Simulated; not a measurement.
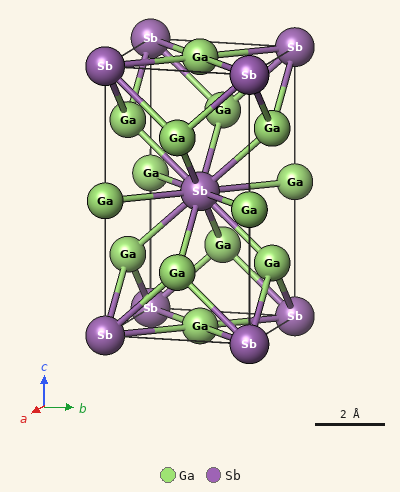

The structure as given in the input (ball-and-stick view of the cell 2 times as large as that of the calculation, set on its symmetry axes, seen slightly off an axis).

**Single-point calculation, with input and output: Ga3Sb**

- system: Ga3Sb (4 atoms in the cell)
- method: DFT, PBE, dispersion d3bj, plane waves, PAW, no spin polarisation

The structure derives from a Materials Project entry.

**The input**
```yaml
crystal:
  lattice:
    - [-2.211106166, 2.211106166, 4.0123299814]
    - [2.211106166, -2.211106166, 4.0123299814]
    - [2.211106166, 2.211106166, -4.0123299814]
  atoms:
    - { symbol: Ga, position: [0.75, 0.25, 0.5] }
    - { symbol: Ga, position: [0.25, 0.75, 0.5] }
    - { symbol: Ga, position: [0.5, 0.5, 0.0] }
    - { symbol: Sb, position: [0.0, 0.0, 0.0] }
basis:
  ecutwfc: 420
kpoints:
  mp_grid: { grid: [14, 14, 14] }
hamiltonian:
  xc: pbe
  dispersion: d3bj
scf:
  occupations: { method: gaussian, width: 0.1 }
  initial_density: { chi_scale: 0.0 }
output:
  forces: true
  eigenvalues: true
  stress: true
```

Run as:
```bash
dft run input.yaml --threads 1 --pin off --max-ram 2560MiB --backend cpu --events-out ev --progress --plain --runs-dir out
```

**What the program printed**
```
Engine: dft, x86_64-unknown-linux-gnu
Pseudopotentials: kind: paw
Pseudopotential: Ga, paw, valence charge 13, recommended cutoff 420 eV (normal), Ga.paw
Pseudopotential: Sb, paw, valence charge 15, recommended cutoff 420 eV (normal), Sb.paw
Functional definition: PBE
  parameter kappa = 0.804
  parameter beta = 0.06672455060314922
  exchange = pbe_x(kappa = kappa, mu = beta*pi^2/3)
  correlation = pbe_c(beta = beta)
Crystal: 4 atoms, lattice volume = 78.465 Å³
Basis set: ecut = 420 eV, 1557 PW (Γ), exchange–correlation on 72×72×72 points (8 copies of the dense FFT grid, shifted against one another)
Bands: 33, of which v1, the nominal top of the filled ones, is band 27 counted from 1 (26 counted from 0)
Symmetry: 16 space group operations
Space group: I4/mmm (ITA 139), of the structure as read, at distance tolerance 4.3e-5 Å
k-points: 244 of 2744
Non-local potential: Ga, projectors of the file, l = 0: 2, l = 1: 2, l = 2: 3, l = 3: 1
Non-local potential: Sb, projectors of the file, l = 0: 2, l = 1: 2, l = 2: 2, l = 3: 2
PAW form: soft (Blöchl's): semilocal exchange-correlation on the pseudo side does not see the compensation charge
PAW one-centre angular grid: Ga, 590 points (default); XC on 64 Gauss nodes
PAW one-centre angular grid: Sb, 590 points (default); XC on 64 Gauss nodes
Initial density: superposition of atomic densities (chi_scale 0, normalization cell)
Initial wavefunctions: pseudopotential atomic-orbital guess
Functional: x = pbe(κ = 0.804, μ = 0.2195149727645171), c = pbe(β = 0.06672455060314922)
SCF iter   1: F=—  HF=-17834.682510 eV  |F-HF|=—  |Δ(HF+E_count)|=         —  Δρ=1.58e-2  dr2=2.08e-1  ethr=3.10e-3  ⟨swp⟩=6.4  Hψ=32259  notcnv=0  defer=5
preconditioner: auto → Kerker (q_TF=auto, 2.564 Å⁻¹)  [metal: Δε(μ)=0.006 eV  Ē_g=17.717 eV  σ=0.100 eV  W_gap=0.04  n_scr=22 (ndim 8)  ℏωp=30.8 eV  f_vac=0.000  D(μ)=1.36/eV (n_scr^D=10)]
SCF iter   2: F=—  HF=-17834.625403 eV  |F-HF|=—  |Δ(HF+E_count)|=   5.71e-2  Δρ=1.04e-2  dr2=7.52e-2  ethr=3.85e-4  ⟨swp⟩=2.9  Hψ=15606  notcnv=0  defer=257
SCF iter   3: F=—  HF=-17834.612407 eV  |F-HF|=—  |Δ(HF+E_count)|=   1.30e-2  Δρ=4.02e-3  dr2=1.44e-2  ethr=1.39e-4  ⟨swp⟩=2.0  Hψ=11417  notcnv=0  defer=257
SCF iter   4: F=—  HF=-17834.605195 eV  |F-HF|=—  |Δ(HF+E_count)|=   7.21e-3  Δρ=9.68e-4  dr2=3.59e-4  ethr=2.66e-5  ⟨swp⟩=2.0  Hψ=13132  notcnv=0  defer=257
SCF iter   5: F=—  HF=-17834.605375 eV  |F-HF|=—  |Δ(HF+E_count)|=   1.80e-4  Δρ=1.64e-4  dr2=1.71e-5  ethr=6.66e-7  ⟨swp⟩=2.0  Hψ=13130  notcnv=0  defer=257
SCF iter   6: F=—  HF=-17834.605373 eV  |F-HF|=—  |Δ(HF+E_count)|=   2.02e-6  Δρ=4.64e-5  dr2=1.74e-6  ethr=3.16e-8  ⟨swp⟩=2.0  Hψ=14356  notcnv=0  defer=257
SCF iter   7: F=—  HF=-17834.605373 eV  |F-HF|=—  |Δ(HF+E_count)|=   3.40e-7  Δρ=3.43e-5  dr2=7.03e-7  ethr=3.22e-9  ⟨swp⟩=2.0  Hψ=14359  notcnv=0  defer=257
SCF iter   8: F=—  HF=-17834.605372 eV  |F-HF|=—  |Δ(HF+E_count)|=   7.37e-7  Δρ=1.24e-5  dr2=1.52e-7  ethr=1.30e-9  ⟨swp⟩=2.0  Hψ=13130  notcnv=0  defer=257
SCF iter   9: F=-17834.605372 eV  HF=-17834.605372 eV  |F-HF|=6.05e-9  |Δ(HF+E_count)|=   5.33e-8  Δρ=3.57e-6  dr2=1.79e-8  ethr=1.85e-10  ⟨swp⟩=8.2  Hψ=34101  notcnv=0
SCF 1 converged in 9 iterations: F = -17834.605372 eV  dr2 = 1.79e-8
  greatest PAW one-centre occupation: 0.996 electrons in one spin orbital (limit 2), on the Sb atom at site 3 (counted from 0), in its partial waves of l = 2
```

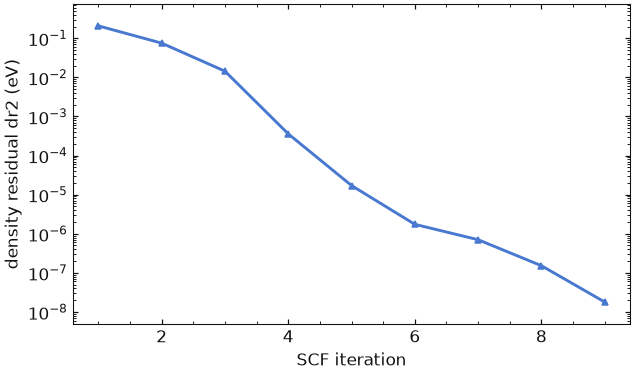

Convergence of the self-consistent field: density residual dr2 against the SCF iteration. The residual falls at every step.

```
SCF converged after 9 iterations
Free energy (F): -17834.605372 eV
Harris-Foulkes:  -17834.605372 eV  (|F-HF|=6.05e-9)
Internal energy: -17834.598639 eV  (E = F + TS)
E sigma→0 (E₀):  -17834.602005 eV
Entropy (-TS):   -0.006734 eV (-1.683 meV/atom)
Fermi energy:    11.360868 eV
--- Per-component energies (eV) ---
  E_band       = -196.675152
  E_kinetic    = 554.351887
  E_local      = -6610.300522  (includes V_loc(G=0)·N_el)
  E_nonlocal   = 1627.534190
  E_hartree    = 3106.198453
  E_xc         = -349.292924
  E_vxc        = -274.070111  (∫ρ·V_xc dr)
  E_paw        = -10529.258698  (= ΣΔE_a)
  E_vpaw       = -1706.585799  (= ΣTr[D̂ρ^β])
  E_aug_tail   = -0.000312  (compensation charges beyond the density's cutoff)
  E_ewald      = -5632.307245
  E_disp       = -1.523468  (pairwise vdW)
  E_smearing   = -0.006734  (= −TS)
  E_closure    = -0.000000  (closes the sum)
  Σ components = -17834.605372   (vs F -17834.605372, Δ=0.00e0)
--- Forces (eV/Å), atoms counted from 1 ---
  atom   1  Ga    -0.00000000    -0.00000000    -0.00000000
  atom   2  Ga     0.00000000     0.00000000     0.00000000
  atom   3  Ga     0.00000000     0.00000000     0.00000000
  atom   4  Sb    -0.00000000     0.00000000     0.00000000
  max |Σ_I F_I| component: 3.47e-18 eV/Å
--- Stress (GPa, compression-positive) ---
        3.654477       0.000000       0.000000
        0.000000       3.654477      -0.000000
        0.000000      -0.000000       3.663961
  P = ⅓ Tr σ = 3.6576 GPa (36.576 kbar)
--- Band table (eV; the first three rows and the last of 244) ---
  k-point 0: bands = ["-17.9243", "-17.9243", "-17.9234", "-17.9204", "-17.9185", "-3.6964", "-3.6662", "-3.6400", "-3.6161", "-3.6161", "-3.6061", "-3.6061", "-3.5795", "-3.5164", "-3.4864", "-3.4657", "-3.4620", "-3.4342", "-3.4342", "-3.4215", "-1.1189", "6.7216", "8.2563", "8.9152", "9.2222", "9.2222", "9.5639", "10.5904", "10.5904", "11.3364", "11.5334", "14.1204", "14.1204"]
  k-point 1: bands = ["-17.9244", "-17.9243", "-17.9232", "-17.9203", "-17.9185", "-3.6921", "-3.6621", "-3.6429", "-3.6147", "-3.6105", "-3.6099", "-3.6084", "-3.5701", "-3.5152", "-3.4886", "-3.4685", "-3.4627", "-3.4425", "-3.4386", "-3.4213", "-1.0436", "6.4168", "8.2759", "8.4610", "8.8273", "9.2740", "9.9435", "9.9698", "11.2058", "12.0513", "12.1943", "13.2481", "14.2242"]
  k-point 2: bands = ["-17.9246", "-17.9243", "-17.9224", "-17.9200", "-17.9187", "-3.6831", "-3.6483", "-3.6463", "-3.6194", "-3.6163", "-3.6108", "-3.5922", "-3.5507", "-3.5125", "-3.4966", "-3.4755", "-3.4651", "-3.4618", "-3.4502", "-3.4228", "-0.8179", "5.8190", "7.7464", "8.1102", "8.1789", "9.2993", "9.4373", "10.6707", "12.1469", "12.3999", "13.1145", "13.4859", "14.5565"]
  k-point 243: bands = ["-17.9239", "-17.9236", "-17.9236", "-17.9203", "-17.9182", "-3.7138", "-3.6972", "-3.6972", "-3.6650", "-3.6366", "-3.5824", "-3.5468", "-3.5288", "-3.5288", "-3.4883", "-3.4696", "-3.4353", "-3.4217", "-3.4055", "-3.4055", "0.5015", "2.2245", "6.6458", "7.2261", "7.2261", "7.7926", "14.3845", "15.4185", "15.4185", "15.7101", "16.6873", "16.6873", "17.0841"]
```

**Summary**

```json
{"quantity": "outcome", "value": "converged"}
{"quantity": "space group (tolerance 0.01 Å)", "value": "I4/mmm (139)"}
{"quantity": "electrons treated", "value": "54"}
{"quantity": "free energy", "value": "−17834.6054 eV"}
{"quantity": "Fermi energy", "value": "11.361 eV"}
{"quantity": "gap on the k-point mesh", "value": "none (metallic)"}
{"quantity": "pressure", "value": "3.66 GPa"}
{"quantity": "largest force (length of the vector)", "value": "under 0.001 eV/Å"}
{"quantity": "hardware", "value": "1 thread of AMD EPYC (Zen 3), 32 GiB of memory available, shared host"}
{"quantity": "wall time", "value": "27 s"}
{"quantity": "peak memory", "value": "0.72 GiB"}
```

**Remarks**

Settings chosen away from the usual ones: scf.initial_density.chi_scale set to 0.0.
